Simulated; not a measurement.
# Zr_Zn in ZnO (P6_3mc), charge −1, part 2 of 2

How does the lattice of ZnO (P6_3mc) respond to Zr_Zn at charge −1, and which states lie at the filling edge? The model is a cell of 72 host atoms with 1 Zn taken out and 1 Zr put in.

Plane-wave PAW DFT, r2SCAN; relaxation and single points of a defect supercell at fixed charge in a uniform background.

So far: Set-up; Relaxing the atoms, r2SCAN.

## 2. Relaxing the atoms, r2SCAN (continued)

Level of this step: plane-wave PAW DFT, r2SCAN; relaxation of all atoms of a defect supercell at fixed charge in a uniform background; PAW set soft_1.

Relaxation path:

| step | energy less that of the first step (eV) | largest force component (eV/Å) |
| --- | --- | --- |
| 1 | 0.0000 | 1.5091 |
| 2 | -0.8945 | 0.9364 |
| 3 | -1.5058 | 1.0687 |
| 4 | -1.5485 | 0.3964 |
| 5 | -1.5465 | 0.1488 |
| 6 | -1.5590 | 0.0818 |
| 7 | -1.5601 | 0.0156 |
| 8 | -1.5601 | 0.0156 |

Relaxation step 5 was tried and not accepted.

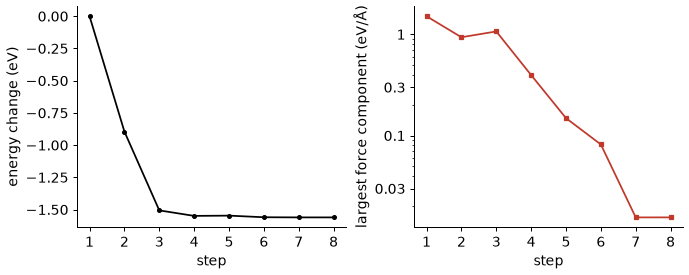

Energy and largest force along the relaxation.

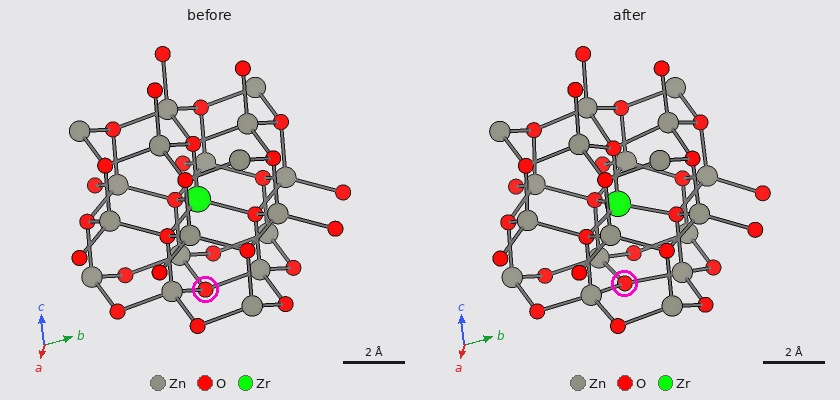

Before and after: the atoms that start within 5 Å of the centre. O36, which moves most, is ringed if it is among them.

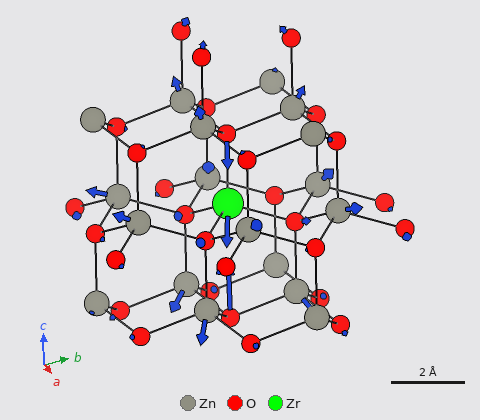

Displacements in the relaxation from the typed sites near the centre, exaggerated, the mean shift taken out; the longest in the cell stands for 0.22 Å.

The atoms that moved most (Å, from the sites as typed, ahead of the random displacement, the mean shift of all atoms taken out):

| atom | dx | dy | dz | length |
| --- | --- | --- | --- | --- |
| O36 | -0.004 | -0.003 | 0.221 | 0.221 |
| Zr38 | -0.002 | -0.007 | -0.156 | 0.156 |
| Zn9 | -0.074 | -0.044 | -0.118 | 0.146 |
| O40 | 0.003 | 0.002 | -0.141 | 0.141 |
| Zn33 | 0.069 | -0.036 | -0.109 | 0.134 |
| Zn41 | 0.004 | 0.081 | -0.104 | 0.132 |
| Zn34 | 0.004 | -0.004 | 0.110 | 0.110 |
| Zn6 | -0.029 | -0.102 | 0.021 | 0.108 |

The largest force component ends at 0.0156 eV/Å, within the tolerance of 0.02 eV/Å. The energy fell by 1.56 eV, counted from the randomly displaced start.

Neighbours of Zr38 at the end:

| atom | distance (Å) |
| --- | --- |
| O11 | 1.977 |
| O43 | 1.978 |
| O35 | 1.982 |
| O40 | 1.993 |
| O36 | 2.857 |
| Zn33 | 3.213 |
| Zn41 | 3.217 |
| Zn9 | 3.224 |

## 3. Single point on the relaxed structure

Defect states can disperse in a cell of this size, so the energy is taken again at a 2×2×2 shifted mesh, on the relaxed structure. This run also reports how far each state near the gap is spread, and the spin density at the nuclei.

The sampling is now a 2×2×2 shifted mesh.

Input file qm1_M1.point/input.yaml:

```yaml
crystal:
  checkpoint: "../qm1_M1.relax.run"
  host: checkpoint
total_charge: -1
basis:
  ecutwfc: 500
  xc_grid: 2
hamiltonian:
  xc: r2scan
  pseudopotentials: { kind: paw, paw: { folder: soft_1 } }
kpoints:
  mp_grid: { grid: [2, 2, 2], shift: [0.5, 0.5, 0.5] }
magnetization:
  spin_polarized: true
  initial_magnetization: 1
  spin_locking: { lock_magnetization: hard }
scf:
  occupations: { method: fermi_dirac, width: 0.01 }
  max_iter: 100
output:
  forces: true
  eigenvalues: true
  charged_corrections:
    epsilon: [5.3, 5.3, 5.34]
    static_epsilon: [10.07, 10.07, 10.93]
    defect_position: [0.444444, 0.555556, 0.500209]
  eigenstates: { localisation: true }
  populations: true
  efg: {}
  band_densities: [{ bands: [v1, v1] }, { bands: [c1, c1] }]
  write_density: true
  write_potential: true
  volumetric_format: npy
  elf: true
checkpoint:
  read: "../qm1_M1.relax.run"
  write: "../qm1_M1.point.run"
  compress: false
  write_wavefunctions: false
  write_every: 100000
```

On the command line:

```bash
$ dft run input.yaml --threads 4 --pin off --max-ram 15073MiB --backend cpu --events-out ev --progress --plain --runs-dir out
```

Numbers of over 12 decimals in the logs are rounded to 6 here.

Log:

```text
[...]
crystal.checkpoint: the structure is that of <dir>, a `relax` run, at its step 8: its result, under r2scan at a charge of -1 e; 72 atoms read, 0 with a starting moment; crystal.structure_sha256 for this input is
Zr: output.efg is read without spin–orbit coupling, which moves field gradients at and beside such atoms by some per cent and up to a factor of two; PAW files take it under magnetization.noncollinear and magnetization.spin_orbit
[...]
Crystal: 72 atoms, lattice volume = 850.248 Å³
Basis set: ecut = 500 eV, 21561 PW (Γ), exchange–correlation on 144×144×160 points (8 copies of the dense FFT grid, shifted against one another)
Bands: 397, of which v1, the nominal top of the filled ones, is band 325 counted from 1 (324 counted from 0)
Symmetry: 1 space group operations
[...]
k-points: 4 of 8 (time reversal used)
[...]
Stability of the state it starts from, as read at its close in the collinear treatment: not read, because the mixer in use, unlike msr1, does not test its closes by its own steps (another_mixer); its run was given moments
Starting moments: Σ|m| = 1 μB on 72 of 72 sites; this step starts from the density that it was given
[...]
SCF iter  12: F=-141078.761445 eV  HF=-141078.761445 eV  |F-HF|=5.76e-9  |Δ(HF+E_count)|=   4.16e-9  Δρ=7.23e-7 (↑7.23e-7 ↓7.17e-7)  dr2=1.20e-8  dr2_τ=6.24e-11  dr2_m=1.26e-10  M=1.000 μB ∫|m|=1.046 μB  ethr=4.91e-12  ⟨swp⟩=7.0  Hψ=15884  notcnv=0
SCF 1 converged in 12 iterations: F = -141078.761445 eV  dr2 = 1.20e-8
[...]
this state was not tested for a lower state beside it, because the mixer in use, unlike msr1, does not test its closes by its own steps (another_mixer; see scf.mixing.algorithm and scf.lower_state_search)
SCF converged after 12 iterations
Magnetization: 1.0000 μB (325.0000 up, 324.0000 down)
Absolute magnetization: 1.0601 μB (∫|ρ↑−ρ↓|, with the PAW one-centre terms)
[...]
Per-site moments (μB) at R_I (Å): [(0.00140362, 0.808286), (0.00198109, 0.810608), (0.011405, 0.803726), [... 69 left out ...]
Free energy (F): -141078.761445 eV
[...]
Internal energy: -141078.761280 eV  (E = F + TS)
E sigma→0 (E₀):  -141078.761362 eV
Entropy (-TS):   -0.000165 eV (-0.002 meV/atom)
Fermi energy:    10.482096 (↑ 10.549539, ↓ 10.102132) eV
[...]
--- Forces (eV/Å), atoms counted from 1 ---
  atom   1  Zn     0.02588988    -0.00990696     0.00076109
  atom   2  Zn     0.00069977    -0.03693454     0.02844190
  [... 8 atoms left out ...]
  atom  11  O     -0.00275292    -0.05791028     0.01775608
  [... 1 atom left out ...]
  atom  13  Zn    -0.02105326     0.05070900    -0.01580540
  [... 21 atoms left out ...]
  atom  35  O     -0.05858388     0.05844397    -0.06237442
  atom  36  O      0.03528580     0.02852962     0.03589409
  atom  37  Zn     0.04613785     0.00115711    -0.02295613
  atom  38  Zr     0.05400207    -0.00106791     0.10346125
  [... 1 atom left out ...]
  atom  40  O     -0.03979985    -0.03295334     0.00529034
  [... 2 atoms left out ...]
  atom  43  O      0.07082585     0.00828351    -0.04199081
  [... 1 atom left out ...]
  atom  45  Zn    -0.03058548     0.01777483     0.00233925
  atom  46  Zn    -0.04476804     0.02099583     0.01501261
  [... 26 atoms left out ...]
  max |Σ_I F_I| component: 8.54e-3 eV/Å
--- PAW observables at the nuclei: V_zz in 10²¹ V/m², potentials from the cell's mean, atoms counted from 1 ---
  [... 20 lines on atoms farther from the defect left out ...]
  atom  11  O  V_zz =    -2.722135   η = 0.3626   by run symmetry: allowed
            electrostatic potential = -623.670744 V   contact ρ = 2156.876165 e/Å³   contact ρ_s (e/Å³): all electrons +0.351480, valence +0.349050
  [... 2 lines on atoms farther from the defect left out ...]
  atom  13  Zn V_zz =    +5.233447   η = 0.1520   by run symmetry: allowed
[...]
atom  35  O  V_zz =    -2.702032   η = 0.3193   by run symmetry: allowed
[...]
atom  36  O  V_zz =    -0.219889   η = 0.5706   by run symmetry: allowed
[...]
atom  37  Zn V_zz =    +4.874948   η = 0.1478   by run symmetry: allowed
[...]
atom  38  Zr V_zz =    +5.243640   η = 0.1152   by run symmetry: allowed
[...]
atom  40  O  V_zz =    -1.949223   η = 0.1800   by run symmetry: allowed
[...]
atom  43  O  V_zz =    -2.671841   η = 0.3794   by run symmetry: allowed
[...]
atom  45  Zn V_zz =    +5.028862   η = 0.1409   by run symmetry: allowed
[...]
atom  46  Zn V_zz =    +4.681767   η = 0.1780   by run symmetry: allowed
[...]
F Makov-Payne    = n/a  (the rows are of the electrons' constant alone; dft place-levels tells what screens the charge)
[...]
--- Band table (eV; the first three rows and the last of 8) ---
[...]
[... further k-points left out ...]
--- Löwdin populations: 72 sites ---
  site symbol       q [e]    m [muB]
     0     Zn     10.5572     0.0146
     1     Zn     10.5700     0.0207
  [... 8 atoms left out ...]
    10      O      7.0413     0.0085
  [... 1 atom left out ...]
    12     Zn     10.5827     0.0278
  [... 21 atoms left out ...]
    34      O      7.0444     0.0066
    35      O      7.2975     0.0135
    36     Zn     10.5695     0.0177
    37     Zr     10.7242     0.0386
  [... 1 atom left out ...]
    39      O      7.0414     0.0087
  [... 2 atoms left out ...]
    42      O      7.0427     0.0089
  [... 1 atom left out ...]
    44     Zn     10.5765     0.0255
    45     Zn     10.5553     0.0098
  [... 26 atoms left out ...]
  spilling = 0.009110 (of n_electrons = 649.000000)
--- Band densities, each state counted as filled ---
  window                                       electrons  max residual (eV)  cut levels
  bands: [v1, v1]                    1.000000 + 1.000000             1.4e-4           0
  bands: [c1, c1]                    1.000000 + 1.000000             1.6e-4           0
```

Run time: 11 min. Hardware: 4 threads of Arm Neoverse V1, shared host; peak memory 8.4 GiB.

Under r2SCAN at a 2×2×2 shifted mesh the largest force component on this structure is 0.10 eV/Å, so it isn't at rest in these settings.

States next to the filling edge at the first k-point, on the run's own zero (eigenstates.tsv). The participation number counts the atoms that a state is spread over, of 72; bands count from 0.

| spin | band | energy (eV) | occupation | participation | largest share on | share |
| --- | --- | --- | --- | --- | --- | --- |
| down | 318 | 6.762 | 1.00 | 48.3 | O15 | 0.04 |
| down | 319 | 6.778 | 1.00 | 49.8 | O31 | 0.05 |
| down | 320 | 6.795 | 1.00 | 44.0 | O63 | 0.04 |
| down | 321 | 6.925 | 1.00 | 51.6 | O20 | 0.04 |
| down | 322 | 7.014 | 1.00 | 44.6 | O55 | 0.05 |
| down | 323 | 9.731 | 1.00 | 70.8 | O36 | 0.02 |
| down | 324 | 10.547 | 0.00 | 56.1 | Zn34 | 0.04 |
| down | 325 | 10.638 | 0.00 | 59.5 | O19 | 0.03 |
| down | 326 | 10.896 | 0.00 | 67.8 | Zr38 | 0.03 |
| down | 327 | 11.355 | 0.00 | 4.2 | Zr38 | 0.47 |
| down | 328 | 11.399 | 0.00 | 3.3 | Zr38 | 0.54 |
| up | 319 | 6.759 | 1.00 | 50.6 | O31 | 0.05 |
| up | 320 | 6.777 | 1.00 | 44.9 | O31 | 0.04 |
| up | 321 | 6.904 | 1.00 | 51.7 | O20 | 0.04 |
| up | 322 | 6.995 | 1.00 | 44.5 | O55 | 0.05 |
| up | 323 | 9.688 | 1.00 | 70.6 | O36 | 0.02 |
| up | 324 | 10.485 | 1.00 | 55.6 | Zn34 | 0.04 |
| up | 325 | 10.611 | 0.00 | 59.7 | O19 | 0.03 |
| up | 326 | 10.855 | 0.00 | 67.6 | Zr38 | 0.03 |
| up | 327 | 11.326 | 0.00 | 5.4 | Zr38 | 0.42 |
| up | 328 | 11.377 | 0.00 | 3.7 | Zr38 | 0.50 |
| up | 329 | 11.445 | 0.00 | 16.2 | Zr38 | 0.22 |

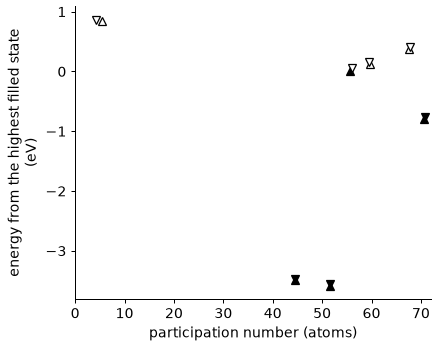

States next to the filling edge at the first k-point: energy against spread. Filled marks are occupied, open marks empty; triangles up and down are the spins.

Valence electrons by atom (Löwdin), nearest atoms first, with the excess over far atoms of the same element, which can also hold differences between inequivalent host sites (the log counts sites from 0):

| atom | distance from the centre (Å) | electrons | excess |
| --- | --- | --- | --- |
| Zr38 | 0.16 | 10.724 | - |
| O40 | 1.83 | 7.041 | -0.287 |
| O43 | 2.01 | 7.043 | -0.285 |
| O35 | 2.03 | 7.044 | -0.284 |
| O11 | 2.03 | 7.041 | -0.287 |
| O36 | 3.02 | 7.298 | -0.030 |
| Zn45 | 3.27 | 10.577 | 0.014 |
| Zn37 | 3.28 | 10.569 | 0.007 |

The atoms' spheres hold 0.45 of the 1 μB, none over 0.02 μB.

Isotropic hyperfine couplings from the contact spin densities (Fermi contact term with core polarisation, no dipolar part), the largest:

| atom | isotope | distance from the centre (Å) | contact spin density (e/Å³) | A (MHz) |
| --- | --- | --- | --- | --- |
| Zn34 | 67Zn | 5.11 | 1.93 | 80.3 |
| O36 | 17O | 3.02 | 0.888 | -79.8 |
| O15 | 17O | 4.98 | 0.739 | -66.4 |
| O47 | 17O | 4.97 | 0.714 | -64.2 |
| O8 | 17O | 3.77 | 0.655 | -58.8 |
| O72 | 17O | 3.77 | 0.620 | -55.7 |
| O51 | 17O | 4.99 | 0.620 | -55.7 |
| Zn13 | 67Zn | 3.28 | 1.23 | 50.9 |
| O39 | 17O | 4.98 | 0.566 | -50.9 |
| Zn70 | 67Zn | 3.33 | 1.20 | 49.8 |

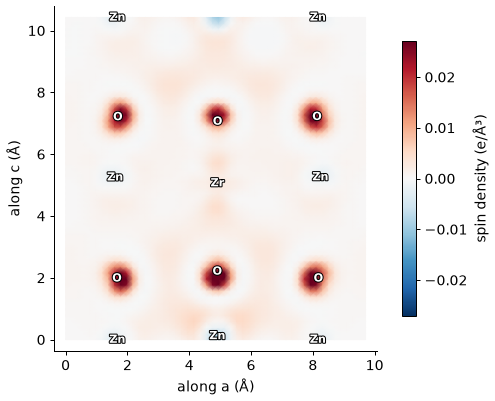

Spin density in the ac plane at fractional y = 0.556, through the centre, with atoms of Zn and O and Zr within 0.45 Å of it.

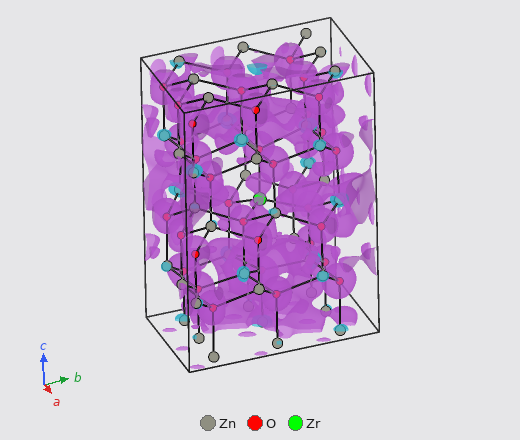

Surfaces of spin density = ±0.002 e/Å³, which hold about 50 % of the integral of its size. The two colours are the two signs.

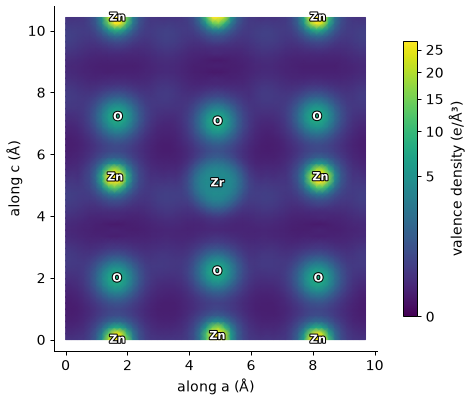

Valence density in the ac plane at fractional y = 0.556, through the centre, with atoms of Zn and O and Zr within 0.45 Å of it. It is the smooth field of the valence electrons, not physical close to the nuclei. The colour scale is stretched toward low values.

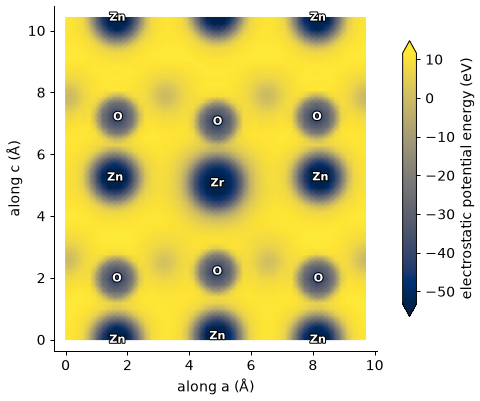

Electrostatic potential energy in the ac plane at fractional y = 0.556, through the centre, with atoms of Zn and O and Zr within 0.45 Å of it. With pseudopotentials it is smooth inside the atoms' cores, unlike the true potential.

## 4. Outcome

```yaml
charge: −1
total_moment: 1.00 μB, locked in the input
energy_gained_in_the_first_finished_relaxation_of_this_state_as_set_up: 1.56 eV, from the randomly displaced start
largest_displacement_from_the_ideal_sites: 0.22 Å
neighbours_of_zr38: O 1.98, O 1.98, O 1.98, O 1.99, O 2.86, Zn 3.21, Zn 3.22, Zn 3.22 Å
move_of_zr38_off_its_site: 0.16 Å
states_at_the_filling_edge: highest filled above lowest empty
```

**Reading.** At charge −1 the cell relaxes by 1.56 eV from its start (a figure that depends in part on that start) in its first finished relaxation; after the last one (r2SCAN) atoms stand up to 0.22 Å from the ideal sites. The energy fell by 1.560 eV from the randomly displaced start; against the sites as typed, O36 ends farthest off, by 0.22 Å, once the mean shift is taken out. Under r2SCAN at a 2×2×2 shifted mesh, the highest filled level lies above the lowest empty one, over k-points or spin channels, under a smearing of 0.01 eV. Under r2SCAN the spin or a carrier reads as spread out; as far as it is, those hyperfine couplings shrink as the cell grows and aren't those of a centre alone. Limits: r2SCAN makes the gap too small and tends to spread out bound carriers; force components of up to 0.10 eV/Å remain in a run at the final settings.

[Logs are printed without paths, hosts, clocks, repeated set-up lines and the standing remarks that a program may print on its own settings, such as how far it seeks lower states.]

[Hosts, paths, dates, database ids (printed as entryN), source tags and the programs' standing remarks are cut or masked in the printed files.]

[A defect's name tells the site on which it was built; relaxed atoms can leave that site.]

[For some hosts the program warned that the k-mesh of the response run may be too coarse for force constants and the static dielectric constant; such warnings are not shown here.]
